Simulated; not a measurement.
## Pnnm (COD entry) AlH3, size series (432 atoms) under strain

Aim: relax Pnnm (COD entry) AlH3, size series (432 atoms), then change its volume to read the bulk modulus from the stress.

Calculated with an electronic-structure code; Kohn-Sham DFT, PBE, PAW (set soft_2), plane waves.

### 1. The starting structure

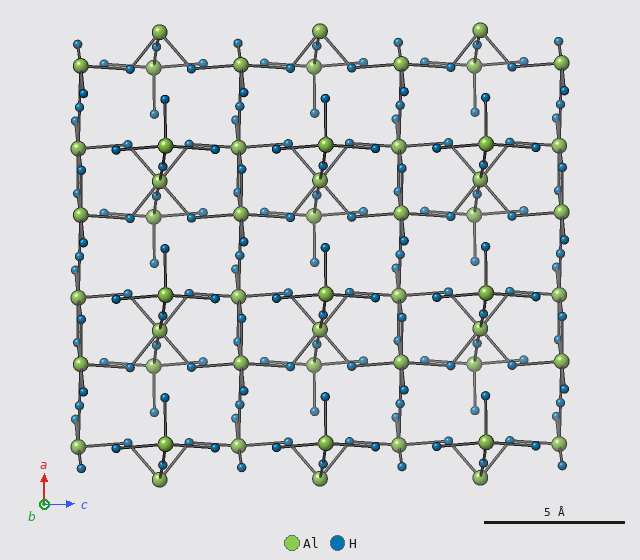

Start, viewed in part; aluminium green, hydrogen blue. Drawn is a slice 6 Å thick, seen along the normal of the ac plane.

The cell holds 432 atoms: 108 Al and 324 H. Cell: a = 16.142 Å, b = 14.711 Å, c = 17.325 Å, α = 90.0°, β = 90.0°, γ = 90.0°. It derives from AlH3 (Pnnm, COD entry), repeated 3×2×3. Pnnm (COD entry) AlH3 (cell 5.381, 7.356, 5.775, 90, 90, 90), 3 x 2 x 3 conventional cells; ideal positions.

What the set-up can't give: Only the Γ point is sampled.

### 2. Single point at the start

The forces at the start show how far the geometry lies from a minimum of this functional.

File input.yaml:

```yaml
crystal:
  lattice:
    - [16.1418, 0.0, 0.0]
    - [0.0, 14.711, 0.0]
    - [0.0, 0.0, 17.3253]
  atoms:
    - { symbol: Al, position: [0.0, 0.0, 0.16667] }
    - { symbol: Al, position: [0.16667, 0.25, 0.0] }
    - { symbol: Al, position: [0.26247, 0.04243, 0.0] }
    - { symbol: Al, position: [0.07086, 0.45757, 0.0] }
    - { symbol: Al, position: [0.23753, 0.29243, 0.16667] }
    - { symbol: Al, position: [0.09581, 0.20757, 0.16667] }
    - { symbol: H, position: [0.0, 0.25, 0.16667] }
    - { symbol: H, position: [0.16667, 0.0, 0.0] }
    - { symbol: H, position: [0.25407, 0.03885, 0.10293] }
    - { symbol: H, position: [0.07927, 0.46115, 0.10293] }
    - { symbol: H, position: [0.24593, 0.28885, 0.06373] }
    - { symbol: H, position: [0.0874, 0.21115, 0.06373] }
    - { symbol: H, position: [0.07927, 0.46115, 0.2304] }
    - { symbol: H, position: [0.25407, 0.03885, 0.2304] }
    - { symbol: H, position: [0.0874, 0.21115, 0.2696] }
    - { symbol: H, position: [0.24593, 0.28885, 0.2696] }
    - { symbol: H, position: [0.0312, 0.0651, 0.0] }
    - { symbol: H, position: [0.30213, 0.4349, 0.0] }
    - { symbol: H, position: [0.13547, 0.3151, 0.16667] }
    - { symbol: H, position: [0.19787, 0.1849, 0.16667] }
    - { symbol: H, position: [0.20833, 0.13875, 0.0] }
    - { symbol: H, position: [0.125, 0.36125, 0.0] }
    - { symbol: H, position: [0.29167, 0.38875, 0.16667] }
    - { symbol: H, position: [0.04167, 0.11125, 0.16667] }
    - { symbol: Al, position: [0.0, 0.0, 0.5] }
    - { symbol: Al, position: [0.16667, 0.25, 0.33333] }
    - { symbol: Al, position: [0.26247, 0.04243, 0.33333] }
    - { symbol: Al, position: [0.07086, 0.45757, 0.33333] }
    - { symbol: Al, position: [0.23753, 0.29243, 0.5] }
    - { symbol: Al, position: [0.09581, 0.20757, 0.5] }
    - { symbol: H, position: [0.0, 0.25, 0.5] }
    - { symbol: H, position: [0.16667, 0.0, 0.33333] }
    [... 394 atom lines left out ...]
    - { symbol: H, position: [0.80213, 0.8151, 0.83333] }
    - { symbol: H, position: [0.86453, 0.6849, 0.83333] }
    - { symbol: H, position: [0.875, 0.63875, 0.66667] }
    - { symbol: H, position: [0.79167, 0.86125, 0.66667] }
    - { symbol: H, position: [0.95833, 0.88875, 0.83333] }
    - { symbol: H, position: [0.70833, 0.61125, 0.83333] }
kpoints:
  mp_grid: { grid: [1, 1, 1] }
hamiltonian:
  xc: pbe
scf:
  occupations: { method: fixed }
output:
  forces: true
```

The run is started by

```sh
$ dft run input.yaml --threads 4 --pin off --max-ram 8192MiB --backend cpu --events-out ev --progress --plain --runs-dir out
```

Numbers of over 12 decimals in the logs are rounded to 6 here.

The program printed:

```text
Warning: the atoms were moved onto the symmetric positions of the space group found under crystal.symmetry.tolerance 1.0e-5 (fractional; no operation is sought that the atoms, as they stand in a round, miss by more than twice it, and no atom is moved by as much as it), and the run uses the moved positions. [...]
[...]
Pseudopotentials: kind: paw
Pseudopotential: Al, paw, valence charge 3, recommended cutoff 420 eV (normal), Al.paw
Pseudopotential: H, paw, valence charge 1, recommended cutoff 420 eV (normal), H.paw
[...]
Crystal: 432 atoms, lattice volume = 4114.101 Å³
Basis set: ecut = 420 eV, 80369 PW (Γ), exchange–correlation on 216×200×240 points (8 copies of the dense FFT grid, shifted against one another)
Bands: 756, of which v1, the nominal top of the filled ones, is band 324 counted from 1 (323 counted from 0)
Symmetry: 144 space group operations
Space group: Pnnm (ITA 58), of the structure as read, at distance tolerance 1.6e-4 Å
k-points: 1
[...]
Initial density: superposition of atomic densities (neutral atoms: chi_scale 0, normalization atom), corrected by the library's trained network
Initial wavefunctions: pseudopotential atomic-orbital guess
[...]
SCF iter   1: F=—  HF=-63176.891605 eV  |F-HF|=—  |Δ(HF+E_count)|=         —  Δρ=3.99e-3  dr2=1.11e0  ethr=1.77e-3  ⟨swp⟩=6.0  Hψ=2716  notcnv=0  defer=425
preconditioner: auto → Resta (q_TF=auto, 2.005 Å⁻¹)  ε∞=2.7  [insulator: Δε(μ)=3.386 eV  Ē_g=11.255 eV  n_scr=548 (ndim 8)  ℏωp=14.7 eV  f_vac=0.000  ε∞_Penn≈2.7]
SCF iter   2: F=—  HF=-63176.572345 eV  |F-HF|=—  |Δ(HF+E_count)|=   3.19e-1  Δρ=1.58e-3  dr2=1.76e-1  ethr=1.72e-4  ⟨swp⟩=2.0  Hψ=766  notcnv=0  defer=430
SCF iter   3: F=—  HF=-63176.535107 eV  |F-HF|=—  |Δ(HF+E_count)|=   3.72e-2  Δρ=4.16e-4  dr2=7.26e-3  ethr=2.71e-5  ⟨swp⟩=2.0  Hψ=578  notcnv=0  defer=98
automatic band count: iteration 3 solves 424 bands in place of 756: the levels show a gap, and the empty bands left out lie too high to hold charge; the band table lists the bands solved (type scf.n_extra_bands for more)
SCF iter   4: F=—  HF=-63176.538561 eV  |F-HF|=—  |Δ(HF+E_count)|=   3.45e-3  Δρ=7.87e-5  dr2=2.70e-4  ethr=1.12e-6  ⟨swp⟩=2.0  Hψ=656  notcnv=0  defer=98
SCF iter   5: F=—  HF=-63176.540669 eV  |F-HF|=—  |Δ(HF+E_count)|=   2.11e-3  Δρ=1.41e-5  dr2=8.73e-6  ethr=4.16e-8  ⟨swp⟩=2.0  Hψ=656  notcnv=0  defer=92
SCF iter   6: F=-63176.540681 eV  HF=-63176.540680 eV  |F-HF|=6.35e-7  |Δ(HF+E_count)|=   1.09e-5  Δρ=3.26e-6  dr2=6.40e-7  ethr=1.54e-10  ⟨swp⟩=4.0  Hψ=1397  notcnv=0
SCF 1 converged in 6 iterations: F = -63176.540681 eV  dr2 = 6.40e-7
[...]
SCF converged after 6 iterations
Free energy (F): -63176.540681 eV
Harris-Foulkes:  -63176.540680 eV  (|F-HF|=6.35e-7)
Internal energy: -63176.540681 eV  (E = F + TS)
E sigma→0 (E₀):  -63176.540681 eV
Fermi energy:    0.530313 eV
--- Per-component energies (eV) ---
[...]
Σ components = -63176.540681   (vs F -63176.540681, Δ=0.00e0)
--- Forces (eV/Å), atoms counted from 1 ---
  atom   1  Al     0.00000000     0.00000000    -0.00000000
  atom   2  Al    -0.00000000     0.00000000    -0.00000000
  atom   3  Al    -0.59151619    -0.06220232    -0.00000000
  atom   4  Al     0.59151619     0.06220232     0.00000000
[...]
atom 432  H      0.10144656    -0.74216481    -0.00000000
  max |Σ_I F_I| component: 5.63e-15 eV/Å
```

Elapsed: 19 s, on 4 threads of Intel Xeon 6975P-C (Granite Rapids), shared host; peak memory 5.6 GiB; 71 s of CPU time.

The program notes that it cut back its work space to fit the memory limit and positions were snapped to a detected symmetry.

The r.m.s. force at the start is 0.36 eV/Å.

### 3. Cell and atoms relaxed

The cell is relaxed with the atoms, since the starting lattice needn't suit this functional.

File input.yaml:

```yaml
crystal:
  lattice:
    - [16.1418, 0.0, 0.0]
    - [0.0, 14.711, 0.0]
    - [0.0, 0.0, 17.3253]
  atoms:
    [... the 432 atom lines of step 2 ...]
kpoints:
  mp_grid: { grid: [1, 1, 1] }
hamiltonian:
  xc: pbe
scf:
  occupations: { method: fixed }
output:
  forces: true
relax:
  f_tol: 0.05
  max_steps: 150
  cell: {}
```

The program printed:

```text
[...]
Crystal: 432 atoms, lattice volume = 4114.101 Å³
Basis set: ecut = 420 eV, 80369 PW (Γ), exchange–correlation on 216×200×240 points (8 copies of the dense FFT grid, shifted against one another)
Bands: 756, of which v1, the nominal top of the filled ones, is band 324 counted from 1 (323 counted from 0)
Symmetry: 144 space group operations
[...]
k-points: 1
[...]
SCF iter   1: F=—  HF=-63176.891601 eV  |F-HF|=—  |Δ(HF+E_count)|=         —  Δρ=3.99e-3  dr2=1.11e0  ethr=1.77e-3  ⟨swp⟩=6.0  Hψ=2716  notcnv=0  defer=425
[...]
SCF iter   7: F=-63176.540681 eV  HF=-63176.540681 eV  |F-HF|=4.55e-8  |Δ(HF+E_count)|=   7.86e-7  Δρ=1.10e-6  dr2=6.03e-8  ethr=1.54e-11  ⟨swp⟩=2.0  Hψ=1408  notcnv=0
SCF 1 converged in 7 iterations: F = -63176.540681 eV  dr2 = 6.03e-8
[...]
relax step   1: F+E_penalty+E_count = -63176.54068121 eV  Δ(F+E_penalty+E_count) = +0.000e0 eV  max|allowed force component| = 7.502e-1 eV/Å  Δτ_max = 0.0000 Å  P = +0.187 GPa  Ω = 4114.101 Å³  (7 SCF iters, dr2 threshold 1.00e-7 eV, accepted)
[...]
relax step   2: F+E_penalty+E_count = -63189.71404840 eV  Δ(F+E_penalty+E_count) = -1.317e1 eV  max|allowed force component| = 1.829e-1 eV/Å  Δτ_max = 0.1904 Å  P = -0.357 GPa  Ω = 4306.719 Å³  energy of the carried Pulay correction = -2.235e-1 eV  (7 SCF iters, dr2 threshold 4.32e-5 eV, accepted)
[...]
relax step   3: F+E_penalty+E_count = -63191.16425262 eV  Δ(F+E_penalty+E_count) = -1.450e0 eV  max|allowed force component| = 4.688e-1 eV/Å  Δτ_max = 0.2000 Å  P = -0.348 GPa  Ω = 4243.550 Å³  energy of the carried Pulay correction = -1.514e-1 eV  (6 SCF iters, dr2 threshold 1.68e-5 eV, accepted)
[...]
relax step   4: F+E_penalty+E_count = -63192.27566641 eV  Δ(F+E_penalty+E_count) = -1.111e0 eV  max|allowed force component| = 4.698e-2 eV/Å  Δτ_max = 0.0431 Å  P = +0.064 GPa  Ω = 4227.455 Å³  energy of the carried Pulay correction = -1.328e-1 eV  (5 SCF iters, dr2 threshold 1.37e-5 eV, accepted)
[...]
relax step   5: F+E_penalty+E_count = -63192.28882370 eV  Δ(F+E_penalty+E_count) = -1.316e-2 eV  max|allowed force component| = 3.827e-3 eV/Å  Δτ_max = 0.0050 Å  P = +0.019 GPa  Ω = 4229.134 Å³  energy of the carried Pulay correction = -1.347e-1 eV  (6 SCF iters, dr2 threshold 5.32e-8 eV, accepted)
relax step   6: F+E_penalty+E_count = -63192.43822482 eV  Δ(F+E_penalty+E_count) = -1.494e-1 eV  max|allowed force component| = 3.685e-3 eV/Å  Δτ_max = 0.0000 Å  P = +0.052 GPa  Ω = 4229.134 Å³  stress off target by 7.65e-2 GPa  SCF on the basis re-selected at this cell (its energy is not comparable with the rows above)  (5 SCF iters)
[...]
relax step   7: F+E_penalty+E_count = -63192.43426761 eV  Δ(F+E_penalty+E_count) = +3.957e-3 eV  max|allowed force component| = 2.740e-3 eV/Å  Δτ_max = 0.0013 Å  P = -0.005 GPa  Ω = 4233.183 Å³  energy of the carried Pulay correction = -4.702e-3 eV  (6 SCF iters, dr2 threshold 1.46e-8 eV, accepted)
[...]
relax step   8: F+E_penalty+E_count = -63192.43776663 eV  Δ(F+E_penalty+E_count) = -3.499e-3 eV  max|allowed force component| = 2.756e-3 eV/Å  Δτ_max = 0.0000 Å  P = -0.005 GPa  Ω = 4233.183 Å³  stress off target by 6.27e-3 GPa  SCF on the basis re-selected at this cell (its energy is not comparable with the rows above)  (5 SCF iters)
[...]
SCF converged after 5 iterations
Free energy (F): -63192.437767 eV
[...]
Internal energy: -63192.437767 eV  (E = F + TS)
E sigma→0 (E₀):  -63192.437767 eV
Fermi energy:    0.324907 eV
[...]
--- Forces (eV/Å), atoms counted from 1 ---
  atom   1  Al    -0.00000000     0.00000000     0.00000000
  atom   2  Al     0.00000000     0.00000000    -0.00000000
  atom   3  Al    -0.00275580     0.00158140     0.00000000
  atom   4  Al     0.00275580    -0.00158140    -0.00000000
  atom   5  Al     0.00275580     0.00158140    -0.00000000
  atom   6  Al    -0.00275580    -0.00158140     0.00000000
  atom   7  H      0.00000000    -0.00000000    -0.00000000
  atom   8  H      0.00000000    -0.00000000     0.00000000
  atom   9  H      0.00018071    -0.00001823    -0.00007110
  atom  10  H     -0.00018071     0.00001823    -0.00007110
  atom  11  H     -0.00018071    -0.00001823     0.00007110
  atom  12  H      0.00018071     0.00001823     0.00007110
  atom  13  H     -0.00018071     0.00001823     0.00007110
  atom  14  H      0.00018071    -0.00001823     0.00007110
[...]
atom 431  H     -0.00018051    -0.00106204     0.00000000
  atom 432  H      0.00018051     0.00106204    -0.00000000
  max |Σ_I F_I| component: 4.90e-17 eV/Å
--- Stress (GPa, compression-positive) ---
       -0.006269      -0.000000       0.000000
       -0.000000      -0.005102      -0.000000
        0.000000      -0.000000      -0.002404
  P = ⅓ Tr σ = -0.0046 GPa (-0.046 kbar)
--- Relaxed structure (6 steps of the walk, 6 accepted, 2 SCFs on fresh bases) ---
  F+E_penalty+E_count = -63192.43776663 eV   max|allowed force component| = 2.756e-3 eV/Å   (the final SCF, on the basis selected at the relaxed cell)
  cell:  # Å, volume = 4233.1830 Å³
    - [16.353866, 0, 0]
    - [0, 14.860344, 0]
    - [0, 0, 17.418781]
  atoms:
    - { symbol: Al, position: [-4.85595172205703e-19, 0, 0.166667] }
    - { symbol: Al, position: [0.166667, 0.25, 0] }
    - { symbol: Al, position: [0.262936, 0.042655, 0] }
    - { symbol: Al, position: [0.070397, 0.457345, 0] }
[...]
- { symbol: H, position: [0.724946, 0.599834, 0.833333] }
```

It took 2.9 min on 4 threads; peak memory 5.8 GiB.

The relaxation converged after 6 steps, with a largest force component of 0.0028 eV/Å.

(Part 1 of 2 ends here.)

[Logs are printed without paths, hosts, clocks, repeated set-up lines and the standing remarks that a program may print on its own settings, such as how far it seeks lower states.]

[Hosts, paths, dates, database ids (printed as entryN), source tags and the programs' standing remarks are cut or masked in the printed files.]
